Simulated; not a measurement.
# Charge state −1 of V_N-V_Al in AlN (F-43m), part 2 of 2

Aim: the structure, spin and electronic states of V_N-V_Al in AlN (F-43m) with charge −1. The model is a cell of 54 host atoms with 1 N and 1 Al taken out.

Plane-wave PAW DFT, r2SCAN; relaxation and single points of a defect supercell at fixed charge in a uniform background.

So far: Starting point; Relaxing the atoms, r2SCAN.

### Step 2. Relaxing the atoms, r2SCAN (continued)

Level of this step: plane-wave PAW DFT, r2SCAN; relaxation of all atoms of a defect supercell at fixed charge in a uniform background; PAW set soft_1.

The steps of the relaxation:

```csv
step,energy less that of the first step (eV),largest force component (eV/Å)
1,0.0000,2.8193
2,-1.8082,1.4046
3,-2.3689,0.4351
4,-2.2685,1.0402
5,-2.3923,0.0149
```

Relaxation step 4 was tried and not accepted.

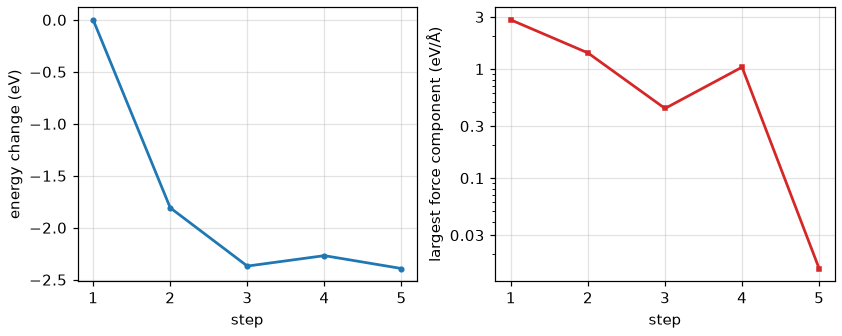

Energy and largest force along the relaxation.

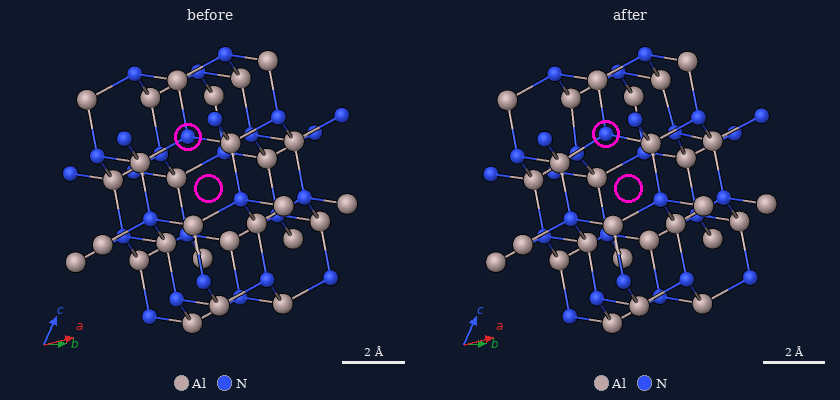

Before and after: the atoms that start within 5 Å of the centre. N24, which moves most, is ringed if it is among them. A ring with no atom in it marks the empty centre.

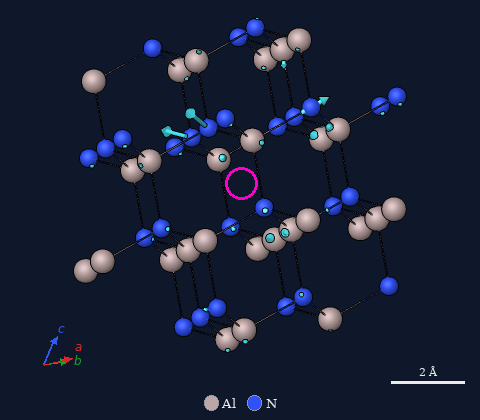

Displacements in the relaxation from the typed sites near the centre, exaggerated, the mean shift taken out; the longest in the cell stands for 0.22 Å. A ring marks the centre wherever it is empty.

The atoms that moved most (Å, from the sites as typed, ahead of the random displacement, the mean shift of all atoms taken out):

```csv
atom,dx,dy,dz,length
N24,-0.122,0.124,-0.129,0.217
N12,0.095,-0.102,-0.109,0.177
N28,0.088,0.096,0.089,0.157
Al33,-0.034,0.027,-0.036,0.057
Al31,-0.041,0.027,-0.021,0.053
Al43,0.026,-0.042,-0.010,0.050
Al45,0.028,-0.028,-0.026,0.048
Al27,0.022,0.014,0.038,0.046
```

The largest force component ends at 0.0149 eV/Å, within the tolerance of 0.02 eV/Å. The energy fell by 2.39 eV, counted from the randomly displaced start.

The atoms nearest to the centre after the run:

```csv
atom,distance (Å)
Al31,2.340
Al27,2.344
Al43,2.344
N28,2.531
N12,2.548
N24,2.583
Al33,3.193
Al45,3.200
Al17,3.200
N38,3.207
N22,3.208
Al39,3.213
N10,3.218
N16,3.219
N44,3.223
N32,3.224
```

### Step 3. Single point

Defect states can disperse in a cell of this size, so the energy is taken again at a 2×2×2 shifted mesh, on the relaxed structure. This run also reports how far each state near the gap is spread, and the spin density at the nuclei.

The sampling is now a 2×2×2 shifted mesh.

File qm1_M1.point/input.yaml:

```yaml
crystal:
  checkpoint: "../qm1_M1.relax.run"
  host: checkpoint
total_charge: -1
basis:
  ecutwfc: 500
  xc_grid: 2
hamiltonian:
  xc: r2scan
  pseudopotentials: { kind: paw, paw: { folder: soft_1 } }
kpoints:
  mp_grid: { grid: [2, 2, 2], shift: [0.5, 0.5, 0.5] }
magnetization:
  spin_polarized: true
  initial_magnetization: 1
  spin_locking: { lock_magnetization: hard }
scf:
  occupations: { method: fermi_dirac, width: 0.01 }
  max_iter: 80
output:
  forces: true
  eigenvalues: true
  charged_corrections:
    epsilon: 4.64
    static_epsilon: 8.51
    defect_position: [0.375, 0.375, 0.541667]
  eigenstates: { localisation: true }
  populations: true
  efg: {}
checkpoint:
  read: "../qm1_M1.relax.run"
  write: "../qm1_M1.point.run"
  compress: false
  write_wavefunctions: false
  write_every: 100000
```

Run with:

```console
dft run input.yaml --threads 4 --pin off --max-ram 7536MiB --backend cpu --events-out ev --progress --plain --runs-dir out
```

Numbers of over 12 decimals in the logs are rounded to 6 here.

The program printed:

```text
[...]
crystal.checkpoint: the structure is that of <dir>, a `relax` run, at its step 5: its result, under r2scan at a charge of -1 e; 52 atoms read, 0 with a starting moment; crystal.structure_sha256 for this input is
[...]
Crystal: 52 atoms, lattice volume = 563.102 Å³
Basis set: ecut = 500 eV, 14331 PW (Γ), exchange–correlation on 144×144×144 points (8 copies of the dense FFT grid, shifted against one another)
Bands: 157, of which v1, the nominal top of the filled ones, is band 105 counted from 1 (104 counted from 0)
Symmetry: 1 space group operations
[...]
k-points: 4 of 8 (time reversal used)
[...]
Stability of the state it starts from, as read at its close in the collinear treatment: not read, because the mixer in use, unlike msr1, does not test its closes by its own steps (another_mixer); its run was given moments
Starting moments: Σ|m| = 1 μB on 52 of 52 sites; this step starts from the density that it was given
[...]
SCF iter  14: F=-24123.476794 eV  HF=-24123.476794 eV  |F-HF|=6.37e-9  |Δ(HF+E_count)|=   6.57e-8  Δρ=1.47e-6 (↑1.29e-6 ↓1.47e-6)  dr2=3.62e-8  dr2_τ=3.19e-10  dr2_m=8.75e-10  M=1.000 μB ∫|m|=1.157 μB  ethr=4.78e-11  ⟨swp⟩=16.8  Hψ=6808  notcnv=0
SCF 1 converged in 14 iterations: F = -24123.476794 eV  dr2 = 3.62e-8
[...]
this state was not tested for a lower state beside it, because the mixer in use, unlike msr1, does not test its closes by its own steps (another_mixer; see scf.mixing.algorithm and scf.lower_state_search)
SCF converged after 14 iterations
Magnetization: 1.0000 μB (105.0000 up, 104.0000 down)
Absolute magnetization: 1.1591 μB (∫|ρ↑−ρ↓|, with the PAW one-centre terms)
[...]
Per-site moments (μB) at R_I (Å): [(8.34797152378697e-6, 0.778079), (-0.000919376, 0.774438), (-9.21192750930032e-5, 0.774438), [... 49 left out ...]
Free energy (F): -24123.476794 eV
[...]
Internal energy: -24123.476715 eV  (E = F + TS)
E sigma→0 (E₀):  -24123.476754 eV
Entropy (-TS):   -0.000080 eV (-0.002 meV/atom)
Fermi energy:    7.788891 (↑ 8.964221, ↓ 7.788891) eV
[...]
--- Forces (eV/Å), atoms counted from 1 ---
  atom   1  Al     0.05132462     0.04731755     0.09159620
  atom   2  N     -0.00661931     0.00412496    -0.10912813
  [... 9 atoms left out ...]
  atom  12  N     -0.06668354     0.03852745     0.04879920
  [... 4 atoms left out ...]
  atom  17  Al     0.00158060     0.00425753    -0.29455406
  [... 6 atoms left out ...]
  atom  24  N      0.04172875    -0.07166962     0.03881117
  [... 2 atoms left out ...]
  atom  27  Al    -0.00706636    -0.00047428     0.03365063
  atom  28  N     -0.12623454    -0.13189432    -0.08449278
  [... 2 atoms left out ...]
  atom  31  Al    -0.04789472    -0.07417665     0.01907136
  [... 1 atom left out ...]
  atom  33  Al     0.21238614    -0.23982646     0.15417391
  [... 4 atoms left out ...]
  atom  38  N     -0.02817374    -0.02628397     0.05711221
  [... 4 atoms left out ...]
  atom  43  Al    -0.07376534    -0.06652714     0.02223953
  [... 1 atom left out ...]
  atom  45  Al    -0.24270123     0.20362536     0.15252144
  [... 7 atoms left out ...]
  max |Σ_I F_I| component: 7.11e-3 eV/Å
--- PAW observables at the nuclei: V_zz in 10²¹ V/m², potentials from the cell's mean, atoms counted from 1 ---
  [... 22 lines on atoms farther from the defect left out ...]
  atom  12  N  V_zz =    +1.873300   η = 0.1206   by run symmetry: allowed
            electrostatic potential = -516.922490 V   contact ρ = 1412.234100 e/Å³   contact ρ_s (e/Å³): all electrons +0.304564, valence +0.573217
  [... 8 lines on atoms farther from the defect left out ...]
  atom  17  Al V_zz =    -1.852306   η = 0.2880   by run symmetry: allowed
[...]
atom  24  N  V_zz =    +5.214307   η = 0.0258   by run symmetry: allowed
[...]
atom  27  Al V_zz =    +2.382569   η = 0.3224   by run symmetry: allowed
[...]
atom  28  N  V_zz =    -0.322525   η = 0.5999   by run symmetry: allowed
[...]
atom  31  Al V_zz =    +2.177088   η = 0.2090   by run symmetry: allowed
[...]
atom  33  Al V_zz =    -2.487570   η = 0.0681   by run symmetry: allowed
[...]
atom  38  N  V_zz =    +1.059386   η = 0.4481   by run symmetry: allowed
[...]
atom  43  Al V_zz =    +2.276459   η = 0.2962   by run symmetry: allowed
[...]
atom  45  Al V_zz =    -2.400711   η = 0.1878   by run symmetry: allowed
[...]
--- Charged-cell corrections in eV (Makov–Payne, q = -1.000 e, ε = 4.640 of the electrons, 8.510 with the ions) ---
[...]
E_corr1          = +0.542727  (monopole, q²α_M/2εL)
  F Makov-Payne    = n/a  (the rows are of the electrons' constant alone; dft place-levels tells what screens the charge)
[...]
--- Band table (eV; the first three rows and the last of 8) ---
[...]
[... further k-points left out ...]
--- Löwdin populations: 52 sites ---
  site symbol       q [e]    m [muB]
     0     Al      1.8946     0.0002
     1      N      6.0603    -0.0010
  [... 9 atoms left out ...]
    11      N      5.9943     0.2736
  [... 4 atoms left out ...]
    16     Al      1.9087    -0.0093
  [... 6 atoms left out ...]
    23      N      5.8915     0.5266
  [... 2 atoms left out ...]
    26     Al      2.1276     0.0047
    27      N      6.0539     0.1302
  [... 2 atoms left out ...]
    30     Al      2.1407     0.0023
  [... 1 atom left out ...]
    32     Al      1.9077    -0.0048
  [... 4 atoms left out ...]
    37      N      6.0457     0.0010
  [... 4 atoms left out ...]
    42     Al      2.1373     0.0033
  [... 1 atom left out ...]
    44     Al      1.9075    -0.0055
  [... 7 atoms left out ...]
  spilling = 0.008318 (of n_electrons = 209.000000)
```

Elapsed: 3.1 min, on 4 threads of Arm Neoverse N1, shared host; peak memory 2.9 GiB.

Under r2SCAN at a 2×2×2 shifted mesh the largest force component on this structure is 0.29 eV/Å, so it isn't at rest in these settings.

From eigenstates.tsv, first k-point; energies on the run's zero. The participation number counts the atoms that a state is spread over, of 52; bands count from 0.

```csv
spin,band,energy (eV),occupation,participation,largest share on,share
down,98,6.025,1.00,15.4,N12,0.17
down,99,6.102,1.00,22.6,N28,0.12
down,100,6.146,1.00,14.2,N28,0.19
down,101,6.425,1.00,6.9,N28,0.27
down,102,7.024,1.00,10.7,Al31,0.16
down,103,7.670,1.00,4.5,N28,0.42
down,104,8.045,0.00,3.6,N24,0.42
down,105,10.836,0.00,16.1,Al31,0.13
down,106,11.201,0.00,17.8,Al27,0.14
down,107,11.408,0.00,47.0,Al3,0.04
down,108,11.608,0.00,43.7,Al27,0.05
up,99,5.971,1.00,15.4,N12,0.15
up,100,6.087,1.00,18.0,N28,0.16
up,101,6.103,1.00,20.6,N28,0.14
up,102,6.753,1.00,9.1,N28,0.25
up,103,6.984,1.00,6.1,N12,0.37
up,104,7.287,1.00,6.3,N28,0.35
up,105,10.824,0.00,15.8,Al31,0.13
up,106,11.176,0.00,16.8,Al27,0.14
up,107,11.395,0.00,47.0,Al3,0.04
up,108,11.592,0.00,44.2,Al27,0.04
up,109,11.621,0.00,39.8,Al43,0.06
```

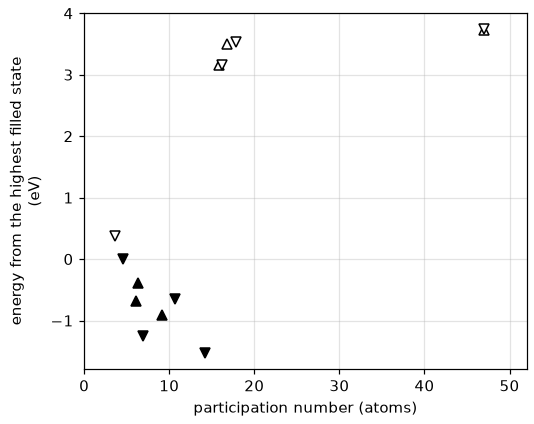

States next to the filling edge at the first k-point: energy against spread. Filled marks are occupied, open marks empty; triangles up and down are the spins.

Under r2SCAN at the first k-point of a 2×2×2 shifted mesh, the highest filled state is spin down, spread over 5 of 52 atoms, and the lowest empty one, 0.37 eV above it, is spin down, spread over 4 of 52 atoms.

Valence electrons by atom (Löwdin), nearest atoms first, with the excess over far atoms of the same element, which can also hold differences between inequivalent host sites (the log counts sites from 0):

```csv
atom,distance from the centre (Å),electrons,excess
Al31,2.34,2.141,0.243
Al27,2.34,2.128,0.229
Al43,2.34,2.137,0.239
N28,2.53,6.054,-0.002
N12,2.55,5.994,-0.061
N24,2.58,5.892,-0.164
Al33,3.19,1.908,0.010
Al45,3.20,1.908,0.009
```

The largest moments in the atoms' spheres: N24 0.35, N12 0.18, N28 0.09, N52 0.05, N34 0.03, N46 0.02 μB.

Contact couplings A = (2/3) μ0 ge μB gN μN ρs / (2S h), for each element's most abundant magnetic isotope:

```csv
atom,isotope,distance from the centre (Å),contact spin density (e/Å³),A (MHz)
N24,14N,2.58,0.556,26.6
Al39,27Al,3.21,-0.136,-23.5
Al23,27Al,3.23,-0.124,-21.4
Al19,27Al,3.91,-0.122,-21.1
N12,14N,2.55,0.305,14.6
Al17,27Al,3.20,-0.0719,-12.4
Al11,27Al,3.22,-0.0686,-11.9
Al7,27Al,3.88,-0.0648,-11.2
Al27,27Al,2.34,0.0424,7.3
N28,14N,2.53,0.132,6.3
```

From the caveats of place-levels on the r2SCAN run of this state at a 2×2×2 shifted mesh, each cut to its opening words:

- charge −1 (1 μB): it parts from the run at its places by a charge that spreads by about 1.8 Å along one vector (1.3 Å or more is wide), by its potential at epsilon 4.64, taken [...]
- charge −1 (1 μB): the host's ions (past the first shell or, of a walk that freed a part, those that it held) aren't shown at rest: they stand up to 0.060 Å off their sites, 0.81 [...]
- charge −1 (1 μB): the far atoms show a dipole or second moment of the defect's charge, for which the correction takes or leaves out 0.406 eV: further moments aren't read, and [...]
- charge −1 (1 μB): its displacements don't fall off away from the defect: farther atoms stand 0.011 Å off the host's places
- charge −1 (1 μB): flagged: stability check not made

### Step 4. Summary of results

```json
{
  "charge": "−1",
  "total moment": "1.00 μB, locked in the input",
  "energy gained in the first finished relaxation of this state as set up": "2.39 eV, from the randomly displaced start",
  "largest displacement from the ideal sites": "0.22 Å",
  "atoms nearest to the centre": "Al 2.34, Al 2.34, Al 2.34, N 2.53, N 2.55, N 2.58 Å",
  "correction by place-levels, image charge and alignment (r2SCAN)": "0.80 eV",
  "highest filled state at the first k-point": "spin down, spread over 5 of 52 atoms",
  "lowest empty state at the first k-point": "0.37 eV above it, spin down, spread over 4 of 52 atoms",
  "largest moment in an atom's sphere": "0.35 μB on N24"
}
```

What this shows: At charge −1 the cell relaxes by 2.39 eV from its start (a figure that depends in part on that start) in its first finished relaxation; after the last one (r2SCAN) atoms stand up to 0.22 Å from the ideal sites; at the first k-point the highest filled state is spread over 5 of 52 atoms and the lowest empty one lies 0.37 eV above it. place-levels (r2SCAN) holds charge −1 at 1 μB, and puts (0/−1) at 1.87 eV and (−1/−2) at 2.45 eV above the valence top, with a gap of 3.92 eV. The energy fell by 2.392 eV from the randomly displaced start; against the sites as typed, N24 ends farthest off, by 0.22 Å, once the mean shift is taken out. Against a neutral run at the same places, place-levels reads the difference in charge as wide (1.79 Å where it is widest against the cell, wide from 1.31 Å); the carrier so read can be that of either run. What this leaves open: r2SCAN makes the gap too small and tends to spread out bound carriers; force components of up to 0.29 eV/Å remain in a run at the final settings.

[Logs are printed without paths, hosts, clocks, repeated set-up lines and the standing remarks that a program may print on its own settings, such as how far it seeks lower states.]

[Hosts, paths, dates, database ids (printed as entryN), source tags and the programs' standing remarks are cut or masked in the printed files.]

[A defect's name tells the site on which it was built; relaxed atoms can leave that site.]

[For some hosts the program warned that the k-mesh of the response run may be too coarse for force constants and the static dielectric constant; such warnings are not shown here.]
